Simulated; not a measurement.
# From HSE06 to G0W0: HfNCl (layers cut from the bulk crystal), part 2 of 2

How far does one-shot GW move the HSE06 gap of HfNCl (layers cut from the bulk crystal)?

HSE06, then G0W0 on it, plane waves, PAW. Known limits of the many-body steps: not at the basis limit; coarse mesh for a sheet; no spin-orbit coupling.

So far. Step 2 (HSE06 levels on the mesh and at the corners of the zone): The gap is indirect, with the least direct gap 0.27 eV higher.

In doubt: masses and optical values from hybrid runs of this build are listed as unsure, which bears on the screening that GW takes from such a start.

## 3. One-shot GW

G0W0 replaces the xc potential by the self-energy, built once from these orbitals. Only a window of levels is corrected, while the sums run over the empty bands that the input names. This step takes PAW set soft_1 files.

This step: G0W0 on HSE06, plane waves, PAW; PAW set soft_1.

File input.yaml:

```yaml
crystal:
  lattice:
    - [3.5745666342, 0.0, 0.0]
    - [-1.7872833171, 3.0956655128, 0.0]
    - [0.0, 0.0, 35.7]
  atoms:
    - { symbol: Cl, position: [0.6085988833, 0.3914011167, 0.4126051116] }
    - { symbol: Hf, position: [0.9419322167, 0.0580677833, 0.4633982481] }
    - { symbol: "N", position: [0.27526555, 0.72473445, 0.4759285467] }
    - { symbol: "N", position: [0.9419322167, 0.0580677833, 0.5240714533] }
    - { symbol: Hf, position: [0.27526555, 0.72473445, 0.5366017519] }
    - { symbol: Cl, position: [0.6085988833, 0.3914011167, 0.5873948884] }
  periodic: [true, true, false]
kpoints:
  mp_grid: { grid: [6, 6, 1] }
hamiltonian:
  xc: hse06
  pseudopotentials: { kind: paw, paw: { folder: soft_1 } }
scf:
  occupations: { method: fixed }
gw:
  n_empty_bands: 218
  ecut_chi: 39.0
  qp_bands: [v2, c2]
  qp_kpoints: band_edges
  screening: { model: contour_deformation }
```

The run is started by

```sh
$ dft run input.yaml --threads 4 --pin off --max-ram 17510MiB --backend cpu --events-out ev --progress --plain --runs-dir out
```

Numbers of over 12 decimals in the logs are rounded to 6 here.

The log of the run:

```text
[...]
Crystal: 6 atoms, lattice volume = 395.044 Å³
Basis set: ecut = 420 eV, 7613 PW (Γ)
Bands: 46, of which v1, the nominal top of the filled ones, is band 38 counted from 1 (37 counted from 0)
Symmetry: 12 space group operations
[...]
k-points: 7 of 36
[...]
SCF iter   8: F=-34382.339293 eV  HF=-34382.339482 eV  |F-HF|=1.89e-4  |Δ(HF+E_count)|=   2.68e-4  Δρ=1.73e-4  dr2=2.19e-4  ethr=1.87e-6  ⟨swp⟩=3.0  Hψ=744  notcnv=0
SCF 1 stopped early in 8 iterations: F = -34382.339293 eV  dr2 = 2.19e-4
[...]
Frozen-core exchange: fock
SCF iter   1: F=—  HF=-34384.580109 eV  |F-HF|=—  |Δ(HF+E_count)|=         —  Δρ=3.93e-3  dr2=6.45e-2  ethr=2.88e-6  ⟨swp⟩=11.0  Hψ=1839  notcnv=0
[...]
SCF iter   7: F=-34384.504620 eV  HF=-34384.504621 eV  |F-HF|=7.17e-7  |Δ(HF+E_count)|=   3.68e-5  Δρ=1.13e-5  dr2=2.41e-6  ethr=1.07e-8  ⟨swp⟩=4.3  Hψ=1130  notcnv=0
SCF 2 stopped early in 7 iterations: F = -34384.504620 eV  dr2 = 2.41e-6
[...]
hybrid outer 1: dexx = +3.254e-2 eV, tail = 1.74e-3 eV
[...]
Frozen-core exchange: fock
SCF iter   1: F=—  HF=-34384.503736 eV  |F-HF|=—  |Δ(HF+E_count)|=         —  Δρ=4.77e-5  dr2=6.70e-6  ethr=1.14e-5  ⟨swp⟩=2.0  Hψ=714  notcnv=0
[...]
SCF iter   4: F=-34384.503743 eV  HF=-34384.503743 eV  |F-HF|=5.11e-8  |Δ(HF+E_count)|=   5.75e-7  Δρ=3.56e-6  dr2=5.55e-8  ethr=1.35e-10  ⟨swp⟩=6.0  Hψ=1105  notcnv=0  defer=2
SCF 3 converged in 4 iterations: F = -34384.503743 eV  dr2 = 5.55e-8
[...]
NSCF: frozen V_eff on 7 k-points
Exchange-term sweep: 0 of 7 (spin, k) points
Exchange-term sweep: 1 of 7 (spin, k) points
Exchange-term sweep: 2 of 7 (spin, k) points
Exchange-term sweep: 3 of 7 (spin, k) points
Exchange-term sweep: 4 of 7 (spin, k) points
Exchange-term sweep: 5 of 7 (spin, k) points
Exchange-term sweep: 6 of 7 (spin, k) points
Exchange-term sweep: 7 of 7 (spin, k) points
G₀W₀ screening: q 1/7
[... further progress lines ...]
[...]
Free energy (F): -34384.503743 eV
Frozen-core exchange: fock
[...]
Internal energy: -34384.503743 eV  (E = F + TS)
E sigma→0 (E₀):  -34384.503743 eV
Fermi energy:    -7.437023 eV
[...]
--- Band table (eV; the first three rows and the last of 7) ---
  k-point 0: bands = [... 34 lower, -8.9284, -8.8985, -8.8985, -7.4370, -2.7100, -2.7100, -2.4426]
  k-point 1: bands = [... 34 lower, -9.2987, -9.2888, -8.9214, -7.6108, -2.5886, -2.5338, -2.0268]
  k-point 2: bands = [... 34 lower, -9.5987, -9.1019, -8.7067, -8.0366, -2.2318, -2.1498, -1.5917]
  k-point 6: bands = [... 34 lower, -9.8979, -8.9084, -8.9084, -7.7026, -4.0589, -2.7176, -0.7910]
  the weakly bound empty levels are not read free of the cell's end (exact_exchange)
  guard bands above this table: 5 of the run's 46 bands. The solve was not asked for them (output.publish_guard_bands: true or output.eigenvalues: true publishes all)
--- G₀W₀: contour deformation, 6 samples at zero and on the imaginary axis and 2 off it, 36 q-points, 218 empty bands' worth ---
  eigenvalues of the whole cell's RPA ε∞ on this k-mesh (on a slab, of 1 + 4πα/V) = 1.1832, 1.9047, 1.9047; static W/v taken at q = 0 is 0.659909
  bands read: the sum over 256 bands ends inside a degenerate multiplet in 1 slot, whose members it reads at an even weight; the widest, k=0: bands 256 to 257 (counted from 1) at 1/2 each
  gw.qp_kpoints: band_edges: 6 of 7 stored k-points solved, in 1 pass; an edge of the gap read off the rows below is read off those points alone
    valence top: of the k-points left out ik 4 came nearest to being solved in a further pass, in band 38 (counted from 1, as in the quasiparticle table): it holds the edge there only if its correction is more favourable than any solved in that band by at least 0.365 eV; those differ by 0.181 eV
    conduction bottom: of the k-points left out ik 4 came nearest to being solved in a further pass, in band 39 (counted from 1, as in the quasiparticle table): it holds the edge there only if its correction is more favourable than any solved in that band by at least 1.467 eV; those differ by 0.058 eV
    ik  band        ε_KS         Σx   Σc(E_QP)       V_xc       Z   E_QP_lin       E_QP  E_QP is
     0    37     -8.8985   -21.7237     2.8633   -18.6319  0.8156    -9.1275    -9.1270  root
     0    38     -7.4370   -21.0829     2.7380   -18.6323  0.8150    -7.1502    -7.1495  root
     0    39     -2.7100   -10.6481    -3.9484   -15.6935  0.8320    -1.6014    -1.6131  root
     0    40     -2.7100   -10.6481    -3.9484   -15.6935  0.8320    -1.6014    -1.6131  root
     1    37     -8.9214   -21.5972     2.8899   -18.5852  0.8132    -9.0436    -9.0434  root
     1    38     -7.6108   -21.2951     2.7720   -18.7760  0.8140    -7.3584    -7.3579  root
     1    39     -2.5886   -10.5056    -3.6927   -15.2822  0.8346    -1.4938    -1.5047  root
     1    40     -2.5338   -11.0284    -3.8987   -16.0497  0.8307    -1.3989    -1.4113  root
     2    37     -8.7067   -21.8936     3.0627   -19.0934  0.8072    -8.4448    -8.4442  root
     2    38     -8.0366   -21.4509     2.9253   -18.7712  0.8107    -7.7915    -7.7910  root
     2    39     -2.2318   -10.6951    -3.5970   -15.4223  0.8306    -1.0893    -1.1016  root
     2    40     -2.1498   -11.4399    -3.9162   -16.5128  0.8274    -0.9790    -0.9930  root
     3    37     -8.1965   -22.3903     3.1347   -19.6857  0.8079    -7.7680    -7.7664  root
     3    38     -8.0807   -21.7796     3.0569   -19.0206  0.8089    -7.7835    -7.7827  root
     3    39     -2.7290   -10.1419    -3.5257   -14.7401  0.8338    -1.6463    -1.6565  root
     3    40     -1.8423   -11.5546    -4.0715   -16.7848  0.8227    -0.6682    -0.6836  root
     5    37     -8.4123   -21.6403     3.0465   -18.8704  0.8073    -8.1363    -8.1356  root
     5    38     -7.9833   -22.2131     3.0925   -19.5041  0.8098    -7.6011    -7.5999  root
     5    39     -3.3186   -10.9300    -3.3956   -15.4363  0.8351    -2.1976    -2.2079  root
     5    40     -2.1043   -10.9492    -3.7964   -15.8509  0.8294    -0.9865    -0.9990  root
     6    37     -8.9084   -21.5873     3.1314   -18.6829  0.8033    -8.6820    -8.6815  root
     6    38     -7.7026   -22.3239     3.1126   -19.6381  0.8116    -7.2772    -7.2757  root
     6    39     -4.0589   -11.2000    -3.1658   -15.4655  0.8388    -2.9501    -2.9592  root
     6    40     -2.7176   -10.7416    -3.7441   -15.5568  0.8338    -1.6357    -1.6465  root
```

The job ended after 5.9 min (4 threads of Arm Neoverse V2, shared host; peak memory 9.4 GiB).

Numbers from this step:

* bands summed: 256
* plane waves in the screening matrix: 211
* q-points in the mesh: 36
* G0W0 gap on the mesh: 4.190 eV
* k of the valence top: 0, 0, 0
* k of the conduction bottom: 0.3333, 0.3333, 0
* starting gap on the mesh: 3.378 eV
* Z at the valence top: 0.8150
* Z at the conduction bottom: 0.8388
* least direct G0W0 gap on the computed points: 4.317 eV

The gap on the mesh goes from 3.38 eV to 4.19 eV, a correction of +0.81 eV. Between the two edge states, bare exchange in place of the xc potential would open the gap by 6.72 eV, and correlation takes back 5.90 eV.

Limits: finite bands, cutoff and mesh; coarse mesh for a sheet; no spin-orbit coupling. v1 is the top filled band, c1 the lowest empty one. Levels before and after the correction, in eV, zero at the valence-band top of each column:

```tsv
	conduction bottom	valence top
HSE06	3.38	0.00
G0W0	4.19	0.00
```

```tsv
	level	occupation	energy (eV)
HSE06	Γ v2	2	-1.461
HSE06	Γ v1	2	0.000
HSE06	Γ c1-c2	0	4.727
HSE06	(0.333 0.333 0) v2	2	-1.471
HSE06	(0.333 0.333 0) v1	2	-0.266
HSE06	(0.333 0.333 0) c1	0	3.378
HSE06	(0.333 0.333 0) c2	0	4.719
G0W0	Γ v2	2	-1.977
G0W0	Γ v1	2	0.000
G0W0	Γ c1-c2	0	5.536
G0W0	(0.333 0.333 0) v2	2	-1.532
G0W0	(0.333 0.333 0) v1	2	-0.126
G0W0	(0.333 0.333 0) c1	0	4.190
G0W0	(0.333 0.333 0) c2	0	5.503
```

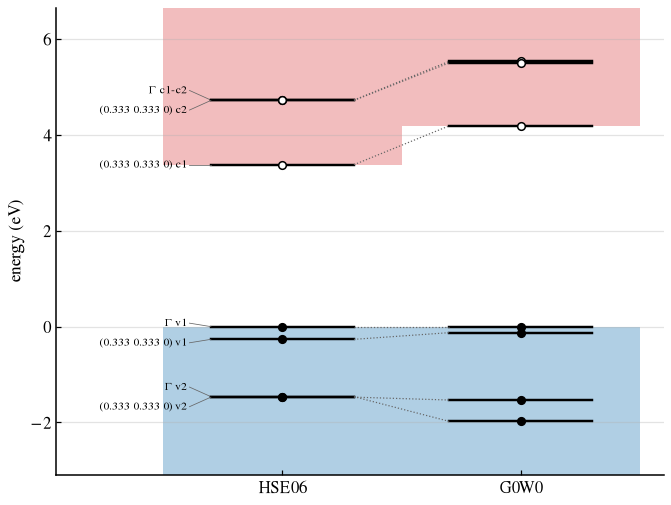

Levels before and after the correction. Shaded: valence and conduction bands. Filled marks are occupied levels, open marks empty ones.

How the two edges are built up, in eV (the quasiparticle level is the starting level plus Σx plus Σc less Vxc):

```tsv
run	edge	start	Σx	Σc	Vxc	Z	QP
G0W0	valence top	-7.44	-21.08	2.74	-18.63	0.81	-7.15
G0W0	conduction bottom	-4.06	-11.20	-3.17	-15.47	0.84	-2.96
```

For a hybrid start, Vxc holds its share of exact exchange.

## 4. What came out

| Property | Result |
| --- | --- |
| HSE06 gap | 3.38 eV, indirect |
| G0W0 gap on the mesh | 4.19 eV, from k = Γ to k = (0.333, 0.333, 0.000) |
| GW settings | 6×6×1 mesh, 218 empty bands, screening to 39 eV, PAW set soft_1 files |
| known limits | not at the basis limit; coarse mesh for a sheet; no spin-orbit coupling |

The correction moves the gap on the mesh from 3.38 eV to 4.19 eV (+0.81 eV): the valence edge shifts by +0.29 eV and the conduction edge by +1.10 eV on the run's own scale; in a sheet such absolute shifts are far from their band limit. Z is 0.81 and 0.84 at the edges, as usual for well-defined quasiparticles. The GW step took 5.9 min, about 3.2 times the 1.9 min of the HSE06 step. Bands and cutoff are finite, so the gap is not at the basis limit. The miss can reach some tenths of an eV and take either sign; the mesh is an error of its own. Mesh or cutoff lie under what a gap needs, so these runs test behaviour and cost; their gaps are not to be quoted. The mesh in the plane is coarse for a sheet; gap and any exciton binding can still move on denser ones. The many-body steps are scalar-relativistic: spin-orbit coupling is not in them.

[Paths, hosts, dates, memory and timing lines, banners, echoed tables and standing remarks are left out of the program output.]

[Logs are printed without paths, hosts, clocks, repeated set-up lines and the standing remarks that a program may print on its own settings, such as how far it seeks lower states.]

[Runs of the session that timed out or met a known fault of the program may be left out.]

[Cells called generated may have been cut or substituted from an entry of the Crystallography Open Database or the Materials Project.]

[Hosts, paths, dates, database ids (printed as entryN), source tags and the programs' standing remarks are cut or masked in the printed files.]
